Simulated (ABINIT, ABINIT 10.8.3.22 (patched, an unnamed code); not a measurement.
# A GW chain in ABINIT: CsCaH3 (Pm-3m)

Aim: the G0W0 gap of CsCaH3 (Pm-3m) on LDA, step by step.

Method: LDA and many-body steps on it, plane waves, in ABINIT 10.8.3.22 (patched build).

## 1. The starting structure

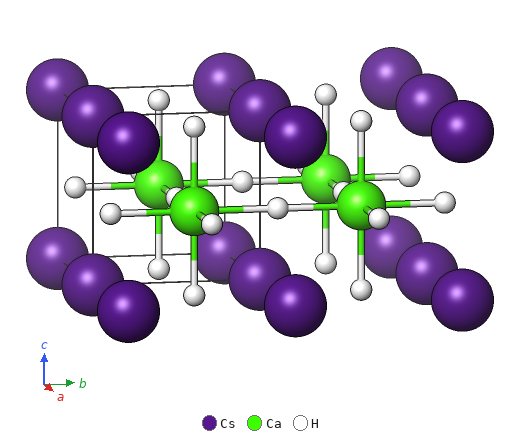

The cell as given, slightly off an axis (caesium purple, calcium green, hydrogen white). 2×2×1 cells are drawn. Some periodic images of atoms are drawn too.

The cell and positions are those that the Materials Project relaxed with its own functionals (PBE, PBE+U or r2SCAN), kept fixed. Spin-orbit coupling is left out unless a step names it.

## 2. Ground state

This step: ABINIT 10.8.3.22 (patched build); DFT, LDA, plane waves, norm-conserving pseudopotentials.

The ground-state density comes first.

Contents of run.abi:

```
acell 3*1.0 Angstrom
rprim 
  4.621186000000 0.000000000000 0.000000000000
  0.000000000000 4.621186000000 0.000000000000
  0.000000000000 0.000000000000 4.621186000000
ntypat 3
znucl 55 20 1
natom 5
typat 1 2 3 3 3
xred 
  0.000000000000 0.000000000000 0.000000000000
  0.500000000000 0.500000000000 0.500000000000
  0.500000000000 0.000000000000 0.500000000000
  0.000000000000 0.500000000000 0.500000000000
  0.500000000000 0.500000000000 0.000000000000
pp_dirpath "pseudos"
pseudos "Cs.upf, Ca.upf, H.upf"
ecut 31
ngkpt 4 4 4
nshiftk 1
shiftk 0 0 0
kptopt 1
chksymbreak 0
nband 17
occopt 1
tolvrs 1e-10
nstep 60
prtwf 0
optforces 0
optstress 0
indata_prefix "in"
outdata_prefix "out"
tmpdata_prefix "tmp"
```

Launch:

```
$ abinit run.abi > log
```

Numbers of over 12 decimals in the logs are rounded to 6 here.

What it wrote:

```text
.Version 10.8.3.22 of ABINIT. v10.8.2 released Aug 2026.

 Symmetries : space group Pm -3 m (#221); Bravais cP (primitive cubic)
================================================================================
 Values of the parameters that define the memory need of the present run
     intxc =       0    ionmov =       0      iscf =       7    lmnmax =       8
     lnmax =       8     mgfft =      45  mpssoang =       4    mqgrid =    3001
     natom =       5  nloc_mem =       1    nspden =       1   nspinor =       1
    nsppol =       1      nsym =      48    n1xccc =    2501    ntypat =       3
    occopt =       1   xclevel =       1
-    mband =          17        mffmem =           1         mkmem =          10
       mpw =        5512          nfft =       91125          nkpt =          10
================================================================================
  Rough estimation (10% accuracy) of disk space for files :
================================================================================

--------------------------------------------------------------------------------
------------- Echo of variables that govern the present computation ------------
--------------------------------------------------------------------------------
 -outvars: echo values of preprocessed input variables --------
            acell      1.8897261259E+00  1.8897261259E+00  1.8897261259E+00 Bohr

      chksymbreak           0
             ecut      3.10000000E+01 Hartree
-          fftalg         112

              ixc       -1012
              kpt      0.00000000E+00  0.00000000E+00  0.00000000E+00
                       2.50000000E-01  0.00000000E+00  0.00000000E+00
                       5.00000000E-01  0.00000000E+00  0.00000000E+00
                       2.50000000E-01  2.50000000E-01  0.00000000E+00
                       5.00000000E-01  2.50000000E-01  0.00000000E+00
                       5.00000000E-01  5.00000000E-01  0.00000000E+00
                       2.50000000E-01  2.50000000E-01  2.50000000E-01
                       5.00000000E-01  2.50000000E-01  2.50000000E-01
                       5.00000000E-01  5.00000000E-01  2.50000000E-01
                       5.00000000E-01  5.00000000E-01  5.00000000E-01
         kptrlatt        4    0    0      0    4    0      0    0    4
          kptrlen      3.49311037E+01
P           mkmem          10
            natom           5
            nband          17
            ngfft          45      45      45
             nkpt          10
            nstep          60
             nsym          48
           ntypat           3
              occ      2.000000  2.000000  2.000000  2.000000  2.000000  2.000000
                       2.000000  2.000000  2.000000  2.000000  2.000000  0.000000
                       0.000000  0.000000  0.000000  0.000000  0.000000
        optforces           0
        optstress           0
            prtwf           0
            rprim      4.6211860000E+00  0.0000000000E+00  0.0000000000E+00
                       0.0000000000E+00  4.6211860000E+00  0.0000000000E+00
[...]
spgroup         221

           tolvrs      1.00000000E-10

             xred      0.0000000000E+00  0.0000000000E+00  0.0000000000E+00
[...]
znucl       55.00000   20.00000    1.00000

================================================================================

 chkinp: Checking input parameters for consistency.

================================================================================
== DATASET  1 ==================================================================
-   mpi_nproc: 1, omp_nthreads: -1 (-1 if OMP is not activated)

--- !DatasetInfo
iteration_state: {dtset: 1, }
dimensions: {natom: 5, nkpt: 10, mband: 17, nsppol: 1, nspinor: 1, nspden: 1, mpw: 5512, }
cutoff_energies: {ecut:  31.0, pawecutdg:  -1.0, }
electrons: {nelect:   2.20000000E+01, charge:   0.00000000E+00, occopt:   1.00000000E+00, tsmear:   1.00000000E-02, }

 Real(R)+Recip(G) space primitive vectors, cartesian coordinates (Bohr,Bohr^-1):
 R(1)=  8.7327759  0.0000000  0.0000000  G(1)=  0.1145111  0.0000000  0.0000000
 R(2)=  0.0000000  8.7327759  0.0000000  G(2)=  0.0000000  0.1145111  0.0000000
 R(3)=  0.0000000  0.0000000  8.7327759  G(3)=  0.0000000  0.0000000  0.1145111
 Unit cell volume ucvol=  6.6597350E+02 bohr^3
 Angles (23,13,12)=  9.00000000E+01  9.00000000E+01  9.00000000E+01 degrees

 getcut: wavevector=  0.0000  0.0000  0.0000  ngfft=  45  45  45
         ecut(hartree)=     31.000   => boxcut(ratio)=   2.01027

--- Pseudopotential description ------------------------------------------------
- Cs Generated using ONCVPSP code by D. R. Hamann
- 55.00000   9.00000  201201                  znucl, zion, pspdat
12 -1012 3 -1 2328                            pspcod,pspxc,lmax,lloc,mmax
     nproj     2     2     2     2
  pspatm : epsatm=   21.68725381
         --- l  ekb(1:nproj) -->
[...]
pspatm: atomic psp has been read  and splines computed

- Ca Generated using ONCVPSP code by D. R. Hamann
- 20.00000  10.00000  180309                  znucl, zion, pspdat
12 -1012 2 -1 1724                            pspcod,pspxc,lmax,lloc,mmax
     nproj     2     2     2     0
  pspatm : epsatm=   12.51424511
         --- l  ekb(1:nproj) -->
[...]
pspatm: atomic psp has been read  and splines computed

- H Generated using ONCVPSP code by D. R. Hamann
-  1.00000   1.00000  180309                  znucl, zion, pspdat
12 -1012 1 -1 1180                            pspcod,pspxc,lmax,lloc,mmax
     nproj     2     1     0     0
  pspatm : epsatm=    0.35439867
         --- l  ekb(1:nproj) -->
[...]
1   -0.275071
 pspatm: atomic psp has been read  and splines computed

   7.75823288E+02                                ecore*ucvol(ha*bohr**3)
--------------------------------------------------------------------------------

_setup2: Arith. and geom. avg. npw (full set) are    5489.672    5489.638

================================================================================

--- !BeginCycle
iteration_state: {dtset: 1, }
solver: {iscf: 7, nstep: 60, nline: 4, wfoptalg: 0, }
tolerances: {tolvrs: 1.00E-10, }

     iter   Etot(hartree)      deltaE(h)  residm     vres2
 ETOT  1  -63.845048698326    -6.385E+01 4.024E-02 2.695E+02
 ETOT  2  -63.913266481335    -6.822E-02 2.058E-02 2.141E+01
 ETOT  3  -63.914972730578    -1.706E-03 4.691E-03 4.317E+00
 ETOT  4  -63.915210542541    -2.378E-04 8.955E-04 1.204E-01
 ETOT  5  -63.915222260303    -1.172E-05 5.826E-04 1.785E-03
 ETOT  6  -63.915222550824    -2.905E-07 4.881E-04 7.850E-05
 ETOT  7  -63.915222566286    -1.546E-08 2.845E-04 1.053E-06
 ETOT  8  -63.915222566842    -5.561E-10 2.483E-04 2.744E-08
 ETOT  9  -63.915222566877    -3.428E-11 1.248E-04 2.655E-09
 ETOT 10  -63.915222566879    -2.494E-12 1.334E-04 4.592E-11

 At SCF step   10       vres2   =  4.59E-11 < tolvrs=  1.00E-10 =>converged.

--- !ResultsGS
iteration_state: {dtset: 1, }
comment   : Summary of ground state results
lattice_vectors:
- [  8.7327759,   0.0000000,   0.0000000, ]
- [  0.0000000,   8.7327759,   0.0000000, ]
- [  0.0000000,   0.0000000,   8.7327759, ]
lattice_lengths: [   8.73278,    8.73278,    8.73278, ]
lattice_angles: [ 90.000,  90.000,  90.000, ] # degrees, (23, 13, 12)
lattice_volume:   6.6597350E+02
convergence: {deltae: -2.494E-12, res2:  4.592E-11, residm:  1.334E-04, diffor:  0.000E+00, }
etotal    :  -6.39152226E+01
entropy   :   0.00000000E+00
fermie    :   5.12095198E-02
cartesian_stress_tensor: null
pressure_GPa: null
xred      :
- [  0.0000E+00,   0.0000E+00,   0.0000E+00, Cs]
- [  5.0000E-01,   5.0000E-01,   5.0000E-01, Ca]
- [  5.0000E-01,   0.0000E+00,   5.0000E-01,  H]
- [  0.0000E+00,   5.0000E-01,   5.0000E-01,  H]
- [  5.0000E-01,   5.0000E-01,   0.0000E+00,  H]
cartesian_forces: null
force_length_stats: {min: null, max: null, mean: null, }

 Integrated electronic density in atomic spheres:
 ------------------------------------------------
 Atom  Sphere_radius  Integrated_density
[...]
================================================================================

 ----iterations are completed or convergence reached----

 Mean square residual over all n,k,spin=   22.168E-07; max=  13.339E-05
 reduced coordinates (array xred) for    5 atoms
       0.000000000000      0.000000000000      0.000000000000
       0.500000000000      0.500000000000      0.500000000000
       0.500000000000      0.000000000000      0.500000000000
       0.000000000000      0.500000000000      0.500000000000
       0.500000000000      0.500000000000      0.000000000000
 rms dE/dt=  0.0000E+00; max dE/dt=  0.0000E+00; dE/dt below (all hartree)
    1       0.000000000000      0.000000000000      0.000000000000
    2       0.000000000000      0.000000000000      0.000000000000
    3       0.000000000000      0.000000000000      0.000000000000
    4       0.000000000000      0.000000000000      0.000000000000
    5       0.000000000000      0.000000000000      0.000000000000

 cartesian coordinates (angstrom) at end:
    1      0.000000     0.000000     0.000000
    2      2.310593     2.310593     2.310593
    3      2.310593     0.000000     2.310593
    4      0.000000     2.310593     2.310593
    5      2.310593     2.310593     0.000000
 length scales=  1.889726125908  1.889726125908  1.889726125908 bohr
              =  1.000000000000  1.000000000000  1.000000000000 angstroms
 prteigrs : about to open file out_EIG
 Fermi (or HOMO) energy (hartree) =   0.05121   Average Vxc (hartree)=  -0.31350
 Eigenvalues (hartree) for nkpt=  10  k points:
 kpt#   1, nband= 17, wtk=  0.01563, kpt=  0.0000  0.0000  0.0000 (reduced coord)
  -1.36920   -0.69136   -0.67997   -0.67997   -0.67997   -0.20090   -0.20090   -0.20090
  -0.05192    0.02667    0.02667    0.24832    0.24832    0.24832    0.28335    0.28335
   0.31159
 prteigrs : prtvol=0 or 1, do not print more k-points.

--- !EnergyTerms
iteration_state     : {dtset: 1, }
comment             : Components of total free energy in Hartree
kinetic             :  1.99322127559892E+01
hartree             :  1.30347472751295E+01
xc                  : -1.51316707034036E+01
Ewald energy        : -4.04864643126686E+01
psp_core            :  1.16494618369918E+00
local_psp           : -4.87161103033824E+01
non_local_psp       :  6.28711653775761E+00
total_energy        : -6.39152225668792E+01
total_energy_eV     : -1.73922180826519E+03
band_energy         : -9.30929150231175E+00

== END DATASET(S) ==============================================================
================================================================================

 -outvars: echo values of variables after computation  --------
           etotal     -6.3915222567E+01
            nband          17
             nkpt          10
          spgroup         221
 [... the other variables as echoed above ...]

 Calculation completed.
```

Run time: 28 s. Hardware: 1 MPI rank of Arm Neoverse V1, shared host; peak memory 0.08 GiB.

This step gave:

- total energy: -1739.2218 eV
- gap: 2.810 eV
- k of the valence top: 0.5, 0.5, 0
- k of the conduction bottom: 0.5, 0.5, 0
- least direct gap: 2.810 eV

The gap is direct, at (0.500, 0.500, 0.000).

(Part 1 of 3 ends here.)

[Paths, hosts, dates, memory and timing lines, banners, echoed tables and standing remarks are left out of the program output.]

[Logs are printed without paths, hosts, clocks, repeated set-up lines and the standing remarks that a program may print on its own settings, such as how far it seeks lower states.]

[Runs of the session that timed out or met a known fault of the program may be left out.]

[Hosts, paths, dates, database ids (printed as entryN), source tags and the programs' standing remarks are cut or masked in the printed files.]

[G0W0 gaps are taken among the corrected bands and points alone; a level outside them can change the order at an edge.]

[Where the unnamed code stands beside ABINIT at settings called matched, ABINIT's density can come from a denser mesh and the files from another edition; pairs whose starting gaps differed by over 0.03 eV were left out, so agreement reads better than it is.]
